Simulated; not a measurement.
# AgI (F-43m) at temperature and pressure, part 3 of 3

Wanted: expansion, heat capacity and stiffness of AgI along isobars.

DFT RPBE, scalar-relativistic, plane waves, PAW.

So far. Step 2 (A first coarse run): The start is under 4.1 GPa at this level and looks like an insulator or semiconductor on this mesh. Step 5 (Relaxing to small residual forces and stress): The residual pressure is 0.0090 GPa, small enough for phonons.

The database entry behind the starting cell differs from later determinations by our own check (about 0.3 % short), so it need not match the best structure at ambient conditions.

### Step 9. Phonons of the refused cell

The study refused this cell, so its phonons are run alone to see which modes are imaginary.

Input file input.yaml:

```yaml
crystal:
  lattice:
    - [0.0, 3.2141627113, 3.2141627113]
    - [3.2141627113, 0.0, 3.2141627113]
    - [3.2141627113, 3.2141627113, 0.0]
  atoms:
    - { symbol: Ag, position: [0.0, 0.0, 0.0] }
    - { symbol: I, position: [0.25, 0.25, 0.25] }
kpoints:
  mp_grid: { grid: [8, 8, 8] }
hamiltonian:
  xc: rpbe
scf:
  occupations: { method: fixed }
  lower_state_search: "off"
output:
  eigenvalues: true
phonons:
  method: dfpt
  dielectric: true
  rigid_motions: translations
  qmesh: [4, 4, 4]
  temperatures: { t_max: 1000, t_step: 50 }
  qpath:
    path:
      - [[0.0, 0.0, 0.0], [-0.5, -0.5, 0.0], [-0.375, -0.375, 0.25]]
      - [[-0.375, 0.0, 0.375], [0.0, 0.0, 0.0], [0.0, 0.0, 0.5], [-0.5, -0.25, 0.25], [-0.5, -0.5, 0.0]]
    npoints: 10
```

Launch:

```console
$ dft run input.yaml --threads 8 --pin off --max-ram 16384MiB --backend cpu --events-out ev --progress --plain --runs-dir out
```

Numbers of over 12 decimals in the logs are rounded to 6 here.

Output:

```text
[...]
Crystal: 2 atoms, lattice volume = 66.410 Å³
Basis set: ecut = 420 eV, 1291 PW (Γ), exchange–correlation on 64×64×64 points (8 copies of the dense FFT grid, shifted against one another)
Bands: 22, of which v1, the nominal top of the filled ones, is band 18 counted from 1 (17 counted from 0)
Symmetry: 24 space group operations
k-points: 95 of 512 (irreducible under 4 space group operations, time reversal used)
[...]
SCF iter   1: F=—  HF=-15121.104253 eV  |F-HF|=—  |Δ(HF+E_count)|=         —  Δρ=3.14e-3  dr2=7.05e-3  ethr=1.77e-3  ⟨swp⟩=5.1  Hψ=8534  notcnv=0  defer=184
[...]
SCF iter   8: F=-15121.103150 eV  HF=-15121.103150 eV  |F-HF|=6.73e-11  |Δ(HF+E_count)|=   2.26e-9  Δρ=2.00e-7  dr2=2.00e-11  ethr=1.00e-12  ⟨swp⟩=10.4  Hψ=13083  notcnv=0
SCF 1 converged in 8 iterations: F = -15121.103150 eV  dr2 = 2.00e-11
[...]
DFPT response loops at Γ: preconditioner auto → none (the input reference at scf.mixing.eps_inf says where Resta's filter doesn't serve); β = 0.50; Broyden in place of MSR1
── the response to a field inside a basis, on 8×8×8 k-points: an SCF that follows is theirs, and a resumed run solves both again ──
Bands: 19, of which v1, the nominal top of the filled ones, is band 18 counted from 1 (17 counted from 0)
k-points: 60 of 512 (irreducible under 6 space group operations, time reversal used)
[...]
Eigensolver: Dense (60 Hₖ)
SCF iter   1: F=—  HF=-15121.098719 eV  |F-HF|=—  |Δ(HF+E_count)|=         —  Δρ=2.41e-4  dr2=5.53e-6  ethr=1.00e-1
[...]
SCF iter   4: F=-15121.098732 eV  HF=-15121.098732 eV  |F-HF|=1.53e-8  |Δ(HF+E_count)|=   2.18e-7  Δρ=8.77e-6  dr2=1.95e-8  ethr=2.15e-9
SCF 1 converged in 4 iterations: F = -15121.098732 eV  dr2 = 1.95e-8
[...]
WARN: field response: ε∞ stands inside a basis, on 8×8×8 points; the force constants stand on the 8×8×8 k-mesh, whose period is 13.97 times the interband length at k = (0.0000, 0.0000, 0.0000), direct gap 1.534 eV, under 14: take them and everything formed from them as unconverged, and compare with a denser kpoints.mp_grid
NSCF: frozen V_eff on 29 k-points
[...]
SCF converged after 8 iterations
Free energy (F): -15121.103150 eV
[...]
Internal energy: -15121.103150 eV  (E = F + TS)
E sigma→0 (E₀):  -15121.103150 eV
Fermi energy:    7.393401 eV
[...]
--- Band table (eV; the first three rows and the last of 95) ---
  k-point 0: bands = [... 14 lower, 4.2049, 7.3934, 7.3934, 7.3934, 8.9279, 13.1856, 13.1856, 13.1856]
  k-point 1: bands = [... 14 lower, 4.2011, 6.7043, 7.2773, 7.2773, 9.5310, 13.0123, 13.3646, 13.3646]
  k-point 2: bands = [... 14 lower, 4.2019, 5.6409, 7.0076, 7.0076, 10.1551, 13.2719, 13.6599, 13.6599]
  k-point 94: bands = [... 14 lower, 4.4423, 4.5485, 5.1560, 5.6962, 12.2861, 12.7608, 13.9328, 14.6370]
--- Phonons (Γ-DFPT): 2 representative perturbations + reference, on 95 of 512 k-points (Σ response iterations 6) ---
  k mesh reduced under 4 symmetry operations, with k and −k counted as one. Each operation leaves every solved perturbation unchanged. A smaller set is not considered because the run solves the response to a homogeneous field
  ASR residual: 1.452e-4 → 0.000e0 eV/Å²; symmetrization residual: 3.014e-5 eV/Å²
  ASR residual per site (eV/Å²): 1.45e-4 1.35e-4
  Γ frequencies (cm⁻¹): 0.00 0.00 0.00 116.62 116.62 116.62
  ε∞ (high-frequency dielectric tensor):
        5.199163     0.000000     0.000000
        0.000000     5.199163     0.000000
        0.000000     0.000000     5.199163
  ε⁰ (static dielectric tensor: ions relaxed, cell fixed):
        6.498074     0.000000    -0.000000
        0.000000     6.498074    -0.000000
       -0.000000    -0.000000     6.498074
  ε⁰ − ε∞ (ionic part):
        1.298911     0.000000    -0.000000
        0.000000     1.298911    -0.000000
       -0.000000    -0.000000     1.298911
  softest optical mode at Γ: 116.62 cm⁻¹; the repairs (sum rule, projections) moved no ω² at Γ by more than (0.91 cm⁻¹)²
  Born effective charges Z* (e; rows j = field, columns β = displacement):
    site 0:
         1.17903    0.00000   -0.00000
        -0.00000    1.17903    0.00000
        -0.00000    0.00000    1.17903
    site 1:
        -1.17903   -0.00000    0.00000
         0.00000   -1.17903   -0.00000
         0.00000   -0.00000   -1.17903
  Z* charge neutrality: 7.579e-4 e pre-enforcement
  solved inside a basis spanned on kpoints, on 8×8×8 k-points, its susceptibility summed on 12×12×12: ε∞ is read to err by 1.4e-2, Z* by 2.0e-2 e (field_mesh: kpoints solves on kpoints); Z* is corrected for what the basis lacks
  optical modes at Γ without the LO–TO term, one row a degenerate level:
      ω (cm⁻¹)  modes    IR ((D/Å)²/amu)
        116.62      3             1.6501
  optical modes at Γ + LO–TO along q̂ = [1.0000, 0.0000, 0.0000]:
      ω (cm⁻¹)  modes    IR ((D/Å)²/amu)
        116.62      2             1.1001
        130.37      1             0.5500
  optical modes at Γ + LO–TO along q̂ = [0.0000, 1.0000, 0.0000]:
      ω (cm⁻¹)  modes    IR ((D/Å)²/amu)
        116.62      2             1.1001
        130.37      1             0.5500
  optical modes at Γ + LO–TO along q̂ = [0.0000, 0.0000, 1.0000]:
      ω (cm⁻¹)  modes    IR ((D/Å)²/amu)
        116.62      2             1.1001
        130.37      1             0.5500
--- Phonons (arbitrary-q DFPT): 8 irreducible q on the 4×4×4 mesh ---
  q = [0.0000, 0.0000, 0.0000] (star 1, of the zone-centre solve; hermiticity 2.07e-5, symmetrization 1.25e-12): -0.00 -0.00 0.00 116.62 116.62 116.62
  q = [0.0000, 0.0000, 0.2500] (star 8, 2 solved perturbations on 288 of 512 k-point pairs; hermiticity 4.39e-6, symmetrization 5.80e-12): 5.95 5.95 57.42 121.49 121.49 132.27
[...]
q = [0.0000, 0.2500, 0.2500] (star 6, 4 solved perturbations in 528 linear systems a pass and spin channel, the states on 164 of 512 k-point pairs; hermiticity 7.98e-6, symmetrization 2.04e-12): 8.77 8.77 65.58 126.71 126.71 127.76
[...]
sum rule: each row above includes the acoustic sum rule's correction from the zone centre's row sums; it moved no ω² by more than (0.60 cm⁻¹)²
  mesh force constants: q→R imaginary residual 2.22e-18; ASR residual 1.452e-4 → 0.000e0 eV/Å²; symmetrization residual 1.665e-15 eV/Å²
  interpolated dispersion: 63 rows × 6 modes
  density of states and harmonic sums: on the 20×20×20 q-mesh, interpolated from the force constants of a 4×4×4 supercell (with the dipole–dipole term)
  largest difference from the sums on the solved wave vectors: F 1.13e-1 eV, S 1.37e-4 and C_V 2.43e-5 eV/K
  zero-point energy: 0.030076 eV/cell   skipped modes (ω ≤ 0): 109, of them read as no rigid motion or as one in doubt: 106 (3.583e-1 modes/cell left out, lowest -14.28 cm⁻¹)   left out of the sums: 5.98e-2 of the cell's modes: C_V's classical limit lies that fraction below 3 k_B per atom; for a crystal, a wire or a layer, F and S can be off by more, and a phonons.interpolated_qmesh denser along its periods is the remedy for the sampling
```

Run time: 99 s. Hardware: 8 threads of Arm Neoverse V2, shared host; peak memory 1.8 GiB.

Numbers from this step:

```
Γ frequencies                : 0, 0, 0, 116.6, 116.6, 116.6 cm⁻¹ (negative: imaginary)
lowest frequency on the path : -14.28 cm⁻¹
point group                  : -43m
highest frequency            : 140.1 cm⁻¹
```

ε∞:

```
5.20 0.00 0.00
0.00 5.20 0.00
0.00 0.00 5.20
```

Born charge (rows field, columns displacement) (e), principal values of the symmetric part by kind of site:

| atom | atoms with these values | low | middle | high | mean |
| --- | --- | --- | --- | --- | --- |
| Ag1 | 1 | 1.18 | 1.18 | 1.18 | 1.18 |
| I2 | 1 | -1.18 | -1.18 | -1.18 | -1.18 |

In full for I2:

```
-1.18  0.00  0.00
 0.00 -1.18  0.00
 0.00  0.00 -1.18
```

ε₀ (ions relaxed, fixed cell):

```
6.50 0.00 0.00
0.00 6.50 0.00
0.00 0.00 6.50
```

LO-TO term included. Phonon branches along the path, in cm⁻¹:

| point | branch 1 | branch 2 | branch 3 | branch 4 | branch 5 | branch 6 |
| --- | --- | --- | --- | --- | --- | --- |
| Γ | 0 | 0 | 0 | 117 | 117 | 130 |
| X | -14 | -14 | 99 | 119 | 136 | 136 |
| U | -11 | 17 | 95 | 118 | 133 | 140 |
| jump to K | -11 | 17 | 95 | 118 | 133 | 140 |
| Γ | 0 | 0 | 0 | 117 | 117 | 130 |
| L | -7 | -7 | 78 | 126 | 126 | 135 |
| W | 15 | 17 | 97 | 114 | 136 | 139 |
| X | -14 | -14 | 99 | 119 | 136 | 136 |

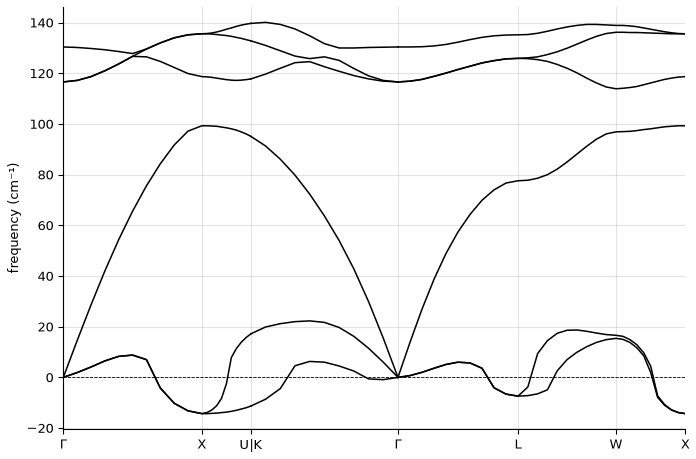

Phonon branches along the path.

The phonon density of states has structure finer than the step of the table below, so its rows give means over 10 cm⁻¹, whole bins alone (the curve runs from -15 to 141 cm⁻¹). Peaks (cm⁻¹: height): 7.0: 0.100, 19.0: 0.140, 79.0: 0.0343, 123.0: 0.174, 135.0: 0.154.

Tetrahedra on 20 20 20, mean over bins of 2 cm⁻¹. Table of phonon density of states by wavenumber; means over each step:

| wavenumber (cm⁻¹) | phonon density of states (1/cm⁻¹/cell) |
| --- | --- |
| -10 | 0.0203 |
| 0 | 0.0364 |
| 10 | 0.0799 |
| 20 | 0.0638 |
| 30 | 0.00101 |
| 40 | 0.00211 |
| 50 | 0.00407 |
| 60 | 0.00773 |
| 70 | 0.0154 |
| 80 | 0.0309 |
| 90 | 0.0297 |
| 100 | 0.00863 |
| 110 | 0.00124 |
| 120 | 0.102 |
| 130 | 0.129 |

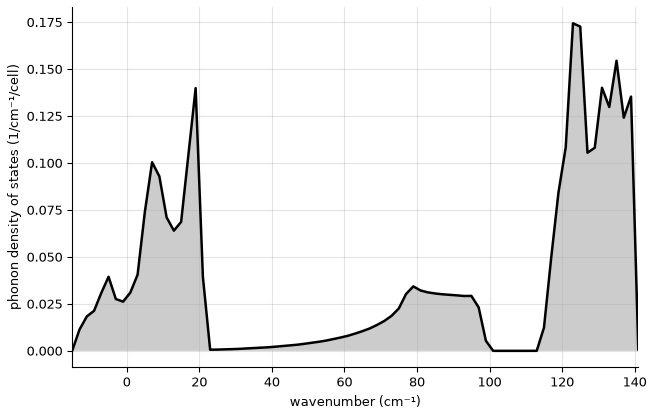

Phonon density of states against wavenumber.

No LO-TO term. The modes at Γ (shares of kinetic energy by element, %):

| mode | frequency (cm⁻¹) | symmetry | Ag % | I % |
| --- | --- | --- | --- | --- |
| 1 | 0.0 | T2 | 46 | 54 |
| 2 | 0.0 | T2 | 46 | 54 |
| 3 | 0.0 | T2 | 46 | 54 |
| 4 | 116.6 | T2 | 54 | 46 |
| 5 | 116.6 | T2 | 54 | 46 |
| 6 | 116.6 | T2 | 54 | 46 |

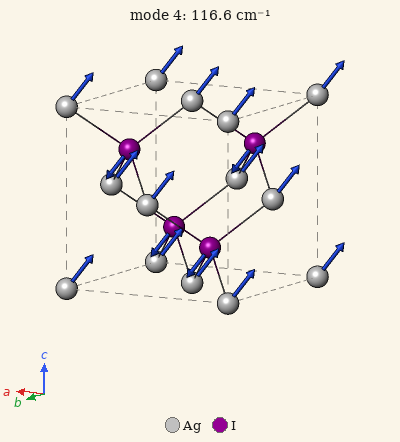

Displacement patterns of mode 4 at Γ; arrows are exaggerated. Bonds to atoms that aren't drawn are left out. Some periodic images of atoms are drawn too.

Lowest modes at the softest wavevector of the mesh; phase exp(i q.(R + tau)). The modes at q = (0.500, 0.500, 0.000) (shares of kinetic energy by element, %) (negative means imaginary):

| mode | frequency (cm⁻¹) | Ag % | I % |
| --- | --- | --- | --- |
| 1 | -14.3 | 60 | 40 |
| 2 | -14.3 | 60 | 40 |
| 3 | 99.3 | 100 | 0 |
| 4 | 118.7 | 0 | 100 |
| 5 | 135.6 | 40 | 60 |
| 6 | 135.6 | 40 | 60 |

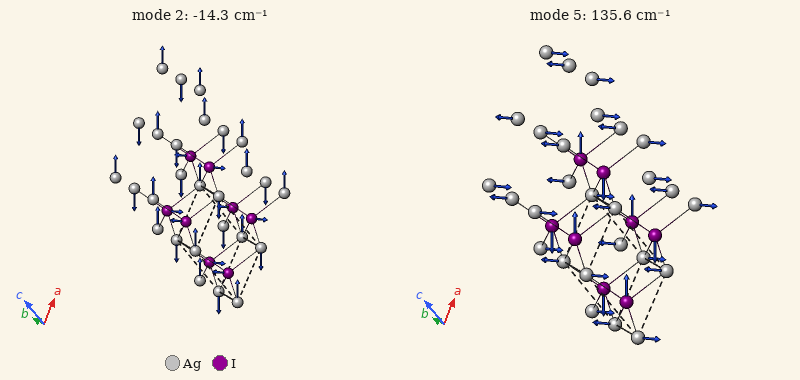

Displacement patterns of modes 2 and 5 at q = (0.500, 0.500, 0.000); arrows are exaggerated. Bonds to atoms that aren't drawn are left out. 2×2×2 cells are drawn. The axes are those of the cell as run, not the conventional ones. Some periodic images of atoms are drawn too.

The modes has structure finer than the step of the table below, so its rows give means over 10 cm⁻¹, whole bins alone (the curve runs from -24.1 to 154 cm⁻¹). Peaks (cm⁻¹: height): Ag -6.2: 0.0197, 8.4: 0.0513, 18.5: 0.0605, 93.7: 0.0241, 124.0: 0.0658; I 8.4: 0.0418, 124.0: 0.0909, 135.2: 0.0858.

Phonopy on the run's constants, 15x15x15 mesh, Gaussian sigma 2.0 cm⁻¹. Table of modes by wavenumber; means over each step; values in 1/cm⁻¹/cell:

| wavenumber (cm⁻¹) | Ag | I |
| --- | --- | --- |
| -10 | 0.0131 | 0.00959 |
| 0 | 0.0181 | 0.0150 |
| 10 | 0.0453 | 0.0359 |
| 20 | 0.0376 | 0.0252 |
| 30 | 7.2e-4 | 6.9e-4 |
| 40 | 0.00106 | 0.00104 |
| 50 | 0.00220 | 0.00194 |
| 60 | 0.00444 | 0.00334 |
| 70 | 0.00978 | 0.00584 |
| 80 | 0.0208 | 0.00947 |
| 90 | 0.0230 | 0.00617 |
| 100 | 0.00863 | 7.1e-4 |
| 110 | 4.3e-4 | 0.00290 |
| 120 | 0.0348 | 0.0630 |
| 130 | 0.0550 | 0.0757 |
| 140 | 0.0249 | 0.0431 |

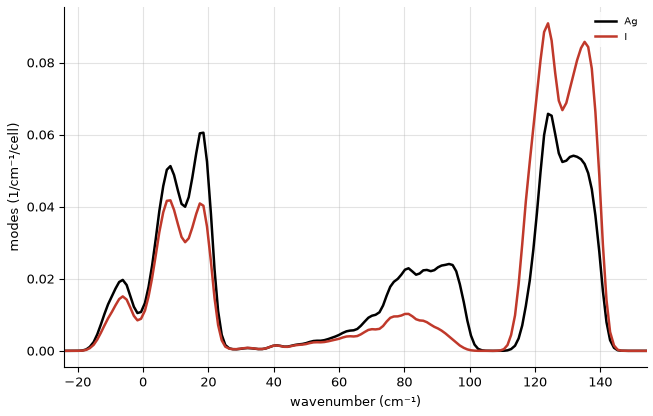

Modes against wavenumber.

The reflectivity, E along x has structure finer than the step of the table below, so its rows give means over 20 cm⁻¹, whole bins alone (the curve runs from 5 to 237 cm⁻¹). Peaks (cm⁻¹: height): 120.0: 0.767.

Lorentz oscillators from the run's modes, damping 2 % of each frequency (typed, at least 3 cm⁻¹). Table of reflectivity, E along x by wavenumber; means over each step:

| wavenumber (cm⁻¹) | reflectivity, E along x |
| --- | --- |
| 20 | 0.192 |
| 40 | 0.195 |
| 60 | 0.203 |
| 80 | 0.221 |
| 100 | 0.281 |
| 120 | 0.592 |
| 140 | 0.0542 |
| 160 | 0.0997 |
| 180 | 0.120 |
| 200 | 0.130 |
| 220 | 0.136 |

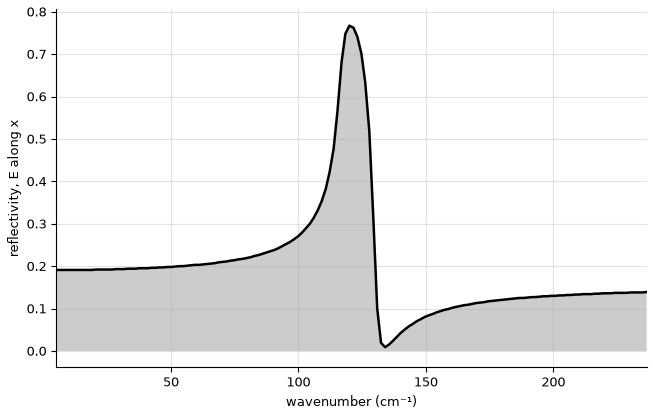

Reflectivity, E along x, plotted against wavenumber.

The lowest solved frequency is -14.3 cm⁻¹, so the cell is unstable here and gives no valid free energy.

### Step 10. Summary of results

| Property | Result |
| --- | --- |
| lowest frequency at the solved wavevectors, cell at 5 GPa | -14.3 cm⁻¹ |

With imaginary harmonic modes at the relaxed cell the quasi-harmonic free energy is undefined, so no expansion is obtained for this phase at this level. The softest solved mode is 14i cm⁻¹ at q = (0, -0.5, -0.5), and 1 of 8 solved wavevectors carry a mode beyond 8i cm⁻¹. This is the cell at 5 GPa, not the one at ambient pressure. The log warns that the k-mesh is coarse for the response calculation and asks for a check on a denser one. The interpolation has no quadrupole term, so branches near the zone centre are less sure, since this crystal has sites that are not centres of inversion. The PAW files were made for PBE and are used here under another functional, for which the program regenerates the frozen cores.

[Logs are printed without paths, hosts, clocks, repeated set-up lines and the standing remarks that a program may print on its own settings, such as how far it seeks lower states.]

[Hosts, paths, dates, database ids (printed as entryN), source tags and the programs' standing remarks are cut or masked in the printed files.]

[A step with changed settings may run another functional than the one named; its input shows which.]
